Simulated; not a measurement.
# The antisite F_O (site 2) in VO2F (Cc) at charge +1, part 2 of 2

Aim: the structure, spin and electronic states of F_O (site 2) in VO2F (Cc) with charge +1. The model is a cell of 64 host atoms with 1 O taken out and 1 F put in.

Plane-wave PAW DFT, PBEsol; relaxation and single points of a defect supercell at fixed charge in a uniform background.

So far: Starting point; Geometry, PBEsol.

### Step 2. Geometry, PBEsol (continued)

Level of this step: plane-wave PAW DFT, PBEsol; relaxation of all atoms of a defect supercell at fixed charge in a uniform background.

The steps of the relaxation:

```
step  energy less that of the first step (eV)  largest force component (eV/Å)
   1                                   0.0000                          4.7507
   2                                  -1.7860                          2.7068
   3                                  -2.4716                          0.9335
   4                                  -2.6942                          0.2624
   5                                  -2.6202                          0.4504
   6                                  -2.7761                          0.0695
   7                                  -2.7792                          0.0680
   8                                  -2.7803                          0.0603
   9                                  -2.7821                          0.0830
  10                                  -2.7837                          0.0393
  11                                  -2.7841                          0.0081
```

Relaxation step 5 was tried and not accepted.

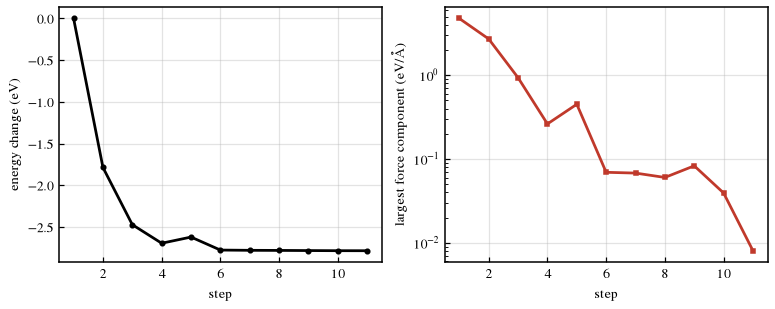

Energy and largest force along the relaxation.

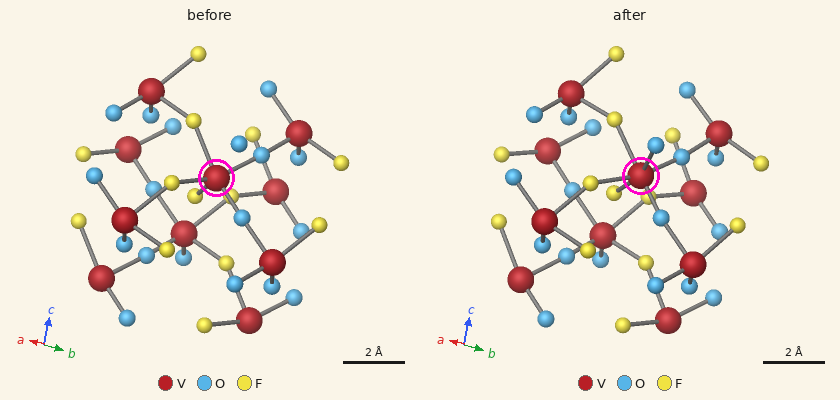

Before and after: the atoms that start within 5 Å of the centre. V58, which moves most, is ringed if it is among them. Bonds to atoms that aren't drawn are left out.

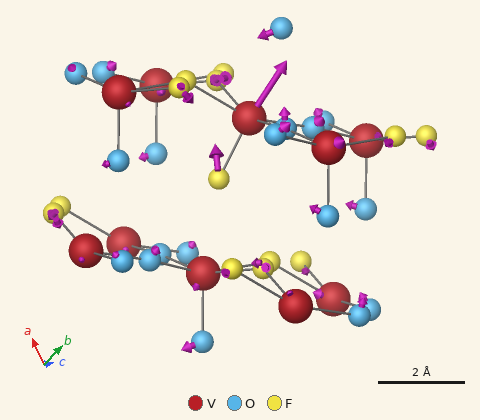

Displacements in the relaxation from the typed sites near the centre, exaggerated, the mean shift taken out; the longest in the cell stands for 0.31 Å. Bonds to atoms that aren't drawn are left out.

The atoms that moved most (Å, from the sites as typed, ahead of the random displacement, the mean shift of all atoms taken out):

```
atom      dx      dy      dz  length
 V58   0.241   0.101   0.161   0.307
 F61   0.083  -0.061   0.120   0.158
  O5  -0.064   0.083  -0.037   0.111
  F8  -0.104  -0.027  -0.024   0.110
 F63  -0.035   0.037   0.091   0.104
 F47  -0.099   0.007  -0.003   0.100
 F40  -0.093  -0.034   0.006   0.099
 O43  -0.040  -0.075  -0.041   0.094
```

The largest force component ends at 0.0081 eV/Å, within the tolerance of 0.02 eV/Å. The energy fell by 2.78 eV, counted from the randomly displaced start.

Neighbours of F61 at the end:

```
atom  distance (Å)
 V58         1.801
 V17         2.415
 F64         2.505
 O60         2.591
 O14         2.611
 F63         2.616
 F32         2.721
 O30         2.743
 F23         2.776
 O36         2.799
```

### Step 3. Single point on the relaxed structure

The relaxed structure is kept and the sampling changed to a 2×2×2 shifted mesh. This run also reports how far each state near the gap is spread.

The sampling is now a 2×2×2 shifted mesh.

Contents of qp1.point/input.yaml:

```yaml
crystal:
  checkpoint: "../qp1.relax.run"
  host: checkpoint
total_charge: 1
basis:
  ecutwfc: 420
  xc_grid: 2
hamiltonian:
  xc: pbesol
kpoints:
  mp_grid: { grid: [2, 2, 2], shift: [0.5, 0.5, 0.5] }
scf:
  occupations: { method: fermi_dirac, width: 0.01 }
  max_iter: 60
output:
  forces: true
  eigenvalues: true
  charged_corrections:
    epsilon: [[5.36, 0.0, -1.05], [0.0, 4.78, 0.0], [-1.05, 0.0, 5.39]]
    static_epsilon: [[25.77, 0.0, -18.98], [0.0, 17.42, 0.0], [-18.98, 0.0, 27.15]]
    defect_position: [0.549728, 0.744735, 0.55482]
  eigenstates: { localisation: true }
  populations: true
  band_densities: [{ bands: [v1, v1] }, { bands: [c1, c1] }]
  write_density: true
  write_potential: true
  volumetric_format: npy
  elf: true
checkpoint:
  read: "../qp1.relax.run"
  write: "../qp1.point.run"
  compress: false
  write_wavefunctions: false
  write_every: 100000
```

On the command line:

```console
$ dft run input.yaml --threads 4 --pin off --max-ram 7536MiB --backend cpu --events-out ev --progress --plain --runs-dir out
```

Numbers of over 12 decimals in the logs are rounded to 6 here.

The program printed:

```text
[...]
crystal.checkpoint: the structure is that of <dir>, a `relax` run, at its step 11: its result, under pbesol at a charge of 1 e; 64 atoms read, 0 with a starting moment; crystal.structure_sha256 for this input is
[...]
Crystal: 64 atoms, lattice volume = 803.695 Å³
Basis set: ecut = 420 eV, 15709 PW (Γ), exchange–correlation on 144×144×144 points (8 copies of the dense FFT grid, shifted against one another)
Bands: 320, of which v1, the nominal top of the filled ones, is band 256 counted from 1 (255 counted from 0)
Symmetry: 1 space group operations
[...]
k-points: 4 of 8 (time reversal used)
[...]
Stability of the state it starts from, as read at its close in the unpolarized treatment: not read negative (Ritz values of 1 − χ₀K, real part plus size of imaginary part, from 1.2 to 1.3, by its mixing steps under no symmetry)
[...]
iter 1 solved again at ethr=9.20e-7 eV; its pass at ethr=3.10e-3 eV (dr2=4.71e-3 eV) is discarded
[...]
SCF iter  10: F=-77196.164231 eV  HF=-77196.164231 eV  |F-HF|=8.64e-9  |Δ(HF+E_count)|=   1.06e-9  Δρ=1.44e-6  dr2=1.87e-8  ethr=1.95e-11  ⟨swp⟩=6.0  Hψ=6919  notcnv=0
SCF 1 converged in 10 iterations: F = -77196.164231 eV  dr2 = 1.87e-8
[...]
SCF converged after 10 iterations
Free energy (F): -77196.164231 eV
[...]
Internal energy: -77196.164231 eV  (E = F + TS)
E sigma→0 (E₀):  -77196.164231 eV
Fermi energy:    4.480050 eV
[...]
--- Forces (eV/Å), atoms counted from 1 ---
  atom   1  V     -0.13002136     0.04591346    -0.04322767
  atom   2  V     -0.11931468     0.00471019     0.00982969
  [... 11 atoms left out ...]
  atom  14  O      0.00840031    -0.06030580     0.04546322
  [... 2 atoms left out ...]
  atom  17  V     -0.10677195    -0.00724014     0.01460026
  [... 5 atoms left out ...]
  atom  23  F      0.03192977     0.00761964    -0.01237191
  [... 6 atoms left out ...]
  atom  30  O      0.03987881    -0.00070867    -0.00537706
  [... 1 atom left out ...]
  atom  32  F      0.02428245     0.00268104    -0.00938658
  [... 3 atoms left out ...]
  atom  36  O      0.03840178    -0.00280470    -0.01249124
  [... 21 atoms left out ...]
  atom  58  V     -0.10857071     0.04225318    -0.01345754
  [... 1 atom left out ...]
  atom  60  O      0.03641951    -0.01859625    -0.03819693
  atom  61  F      0.02675402    -0.00745916     0.00832096
  [... 2 atoms left out ...]
  atom  64  F      0.03291168    -0.00328406    -0.00664392
  max |Σ_I F_I| component: 1.05e-4 eV/Å
[...]
F Makov-Payne    = n/a  (the rows are of the electrons' constant alone; dft place-levels tells what screens the charge)
[...]
--- Band table (eV) ---
[...]
[... further k-points left out ...]
--- Löwdin populations: 64 sites ---
  site symbol       q [e]
     0      V     11.5772
     1      V     11.5790
  [... 11 atoms left out ...]
    13      O      6.3606
  [... 2 atoms left out ...]
    16      V     11.5663
  [... 5 atoms left out ...]
    22      F      7.4477
  [... 6 atoms left out ...]
    29      O      6.4464
  [... 1 atom left out ...]
    31      F      7.4396
  [... 3 atoms left out ...]
    35      O      6.4467
  [... 21 atoms left out ...]
    57      V     11.5096
  [... 1 atom left out ...]
    59      O      6.4301
    60      F      7.4028
  [... 2 atoms left out ...]
    63      F      7.4545
  spilling = 0.003007 (of n_electrons = 512.000000)
--- Band densities, each state counted as filled ---
  window                                       electrons  max residual (eV)  cut levels
  bands: [v1, v1]                               2.000000             2.5e-9           0
  bands: [c1, c1]                               2.000000             6.6e-6           0
```

Run time: 84 s. Hardware: 4 threads of Arm Neoverse V2, shared host; peak memory 4.6 GiB; 5.6 min of CPU time.

Under PBEsol at a 2×2×2 shifted mesh the largest force component on this structure is 0.13 eV/Å, so it isn't at rest in these settings.

From eigenstates.tsv, first k-point; energies on the run's zero. The participation number counts the atoms that a state is spread over, of 64; bands count from 0.

```
spin  band  energy (eV)  occupation  participation  largest share on  share
both   250        3.241        2.00           31.6               O30   0.07
both   251        3.327        2.00           26.5               O54   0.09
both   252        3.352        2.00           23.3               O22   0.09
both   253        3.358        2.00           17.6               O20   0.11
both   254        3.445        2.00           25.5               O27   0.07
both   255        3.499        2.00           27.0               O62   0.06
both   256        5.302        0.00            7.3                V9   0.27
both   257        5.464        0.00           13.0               V58   0.15
both   258        5.492        0.00           11.0               V58   0.25
both   259        5.585        0.00           10.6               V49   0.17
both   260        5.604        0.00           12.7               V25   0.13
```

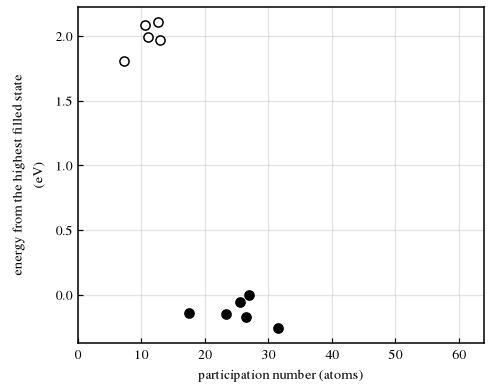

States next to the filling edge at the first k-point: energy against spread. Filled marks are occupied, open marks empty.

Under PBEsol at the first k-point of a 2×2×2 shifted mesh, the highest filled state is spread over 27 of 64 atoms, and the lowest empty one, 1.80 eV above it, is spread over 7 of 64 atoms.

Valence electrons by atom (Löwdin), nearest atoms first, with the excess over far atoms of the same element, which can also hold differences between inequivalent host sites (the log counts sites from 0):

```
atom  distance from the centre (Å)  electrons  excess
 F61                          0.15      7.403  -0.042
 V58                          1.91     11.510  -0.061
 V17                          2.28     11.566  -0.005
 F64                          2.61      7.454   0.009
 F32                          2.63      7.440  -0.006
 O14                          2.64      6.361  -0.053
 F23                          2.64      7.448   0.003
 O60                          2.66      6.430   0.017
```

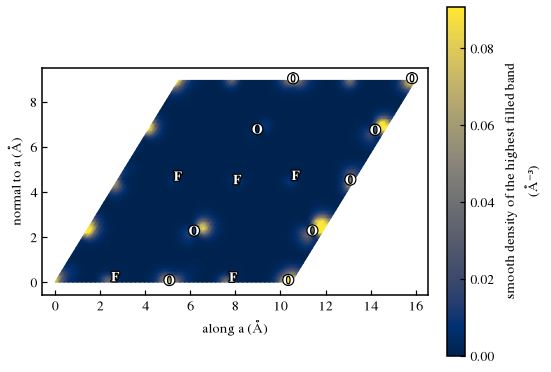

Smooth density of the highest filled band in the ab plane at fractional z = 0.555, through the centre, with atoms of O and F within 0.45 Å of it.

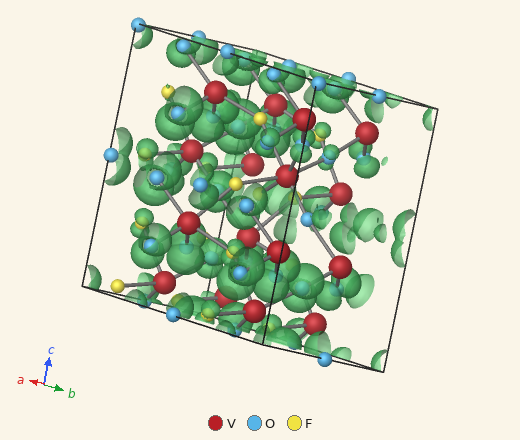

Surface of smooth density of the highest filled band = 0.01 Å⁻³, which holds about 70 % of the integral of its size. Bonds to atoms that aren't drawn are left out.

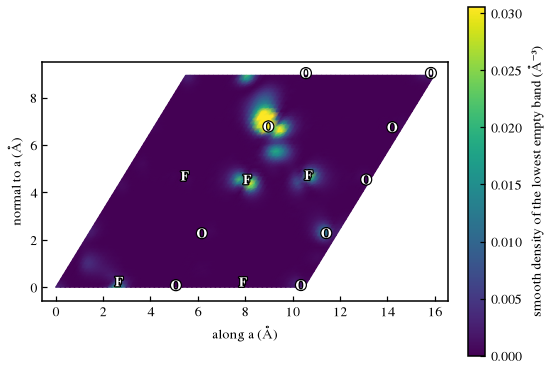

Smooth density of the lowest empty band in the ab plane at fractional z = 0.555, through the centre, with atoms of O and F within 0.45 Å of it.

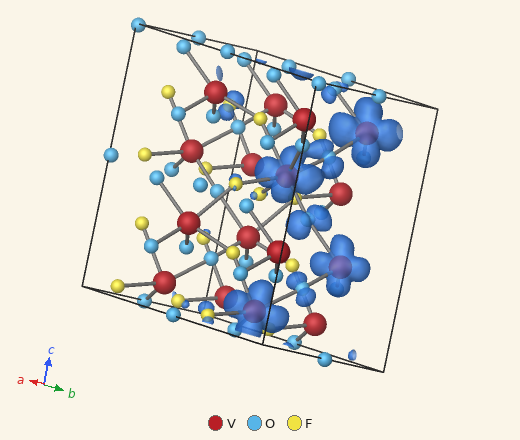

Surface of smooth density of the lowest empty band = 0.029 Å⁻³, which holds about 70 % of the integral of its size. Bonds to atoms that aren't drawn are left out.

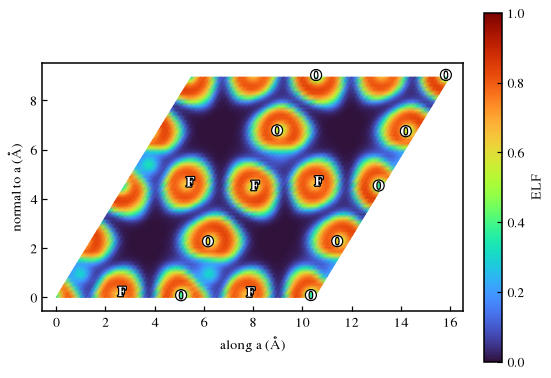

ELF in the ab plane at fractional z = 0.555, through the centre, with atoms of O and F within 0.45 Å of it. It is the smooth field of the valence electrons, not physical close to the nuclei.

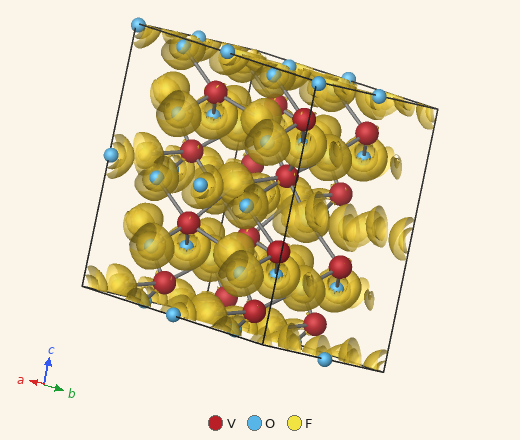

Surface of ELF = 0.79. Bonds to atoms that aren't drawn are left out.

### Step 4. Summary of results

| Property | Result |
| --- | --- |
| charge | +1 |
| total moment | none, the run has no spin polarisation |
| energy gained in the first finished relaxation of this state as set up | 2.78 eV, from the randomly displaced start |
| largest displacement from the ideal sites | 0.31 Å |
| neighbours of F61 | V 1.80, V 2.41, F 2.50, O 2.59, O 2.61, F 2.62 Å |
| move of F61 off its site | 0.16 Å |
| highest filled state at the first k-point | spread over 27 of 64 atoms |
| lowest empty state at the first k-point | 1.80 eV above it, spread over 7 of 64 atoms |

What this shows: At charge +1 the cell relaxes by 2.78 eV from its start (a figure that depends in part on that start) in its first finished relaxation; after the last one (PBEsol) atoms stand up to 0.31 Å from the ideal sites; at the first k-point the highest filled state is spread over 27 of 64 atoms and the lowest empty one lies 1.80 eV above it. The energy fell by 2.784 eV from the randomly displaced start; against the sites as typed, V58 ends farthest off, by 0.31 Å, once the mean shift is taken out. What this leaves open: PBEsol makes the gap too small and tends to spread out bound carriers; force components of up to 0.13 eV/Å remain in a run at the final settings.

[Logs are printed without paths, hosts, clocks, repeated set-up lines and the standing remarks that a program may print on its own settings, such as how far it seeks lower states.]

[Hosts, paths, dates, database ids (printed as entryN), source tags and the programs' standing remarks are cut or masked in the printed files.]

[A defect's name tells the site on which it was built; relaxed atoms can leave that site.]

[For some hosts the program warned that the k-mesh of the response run may be too coarse for force constants and the static dielectric constant; such warnings are not shown here.]
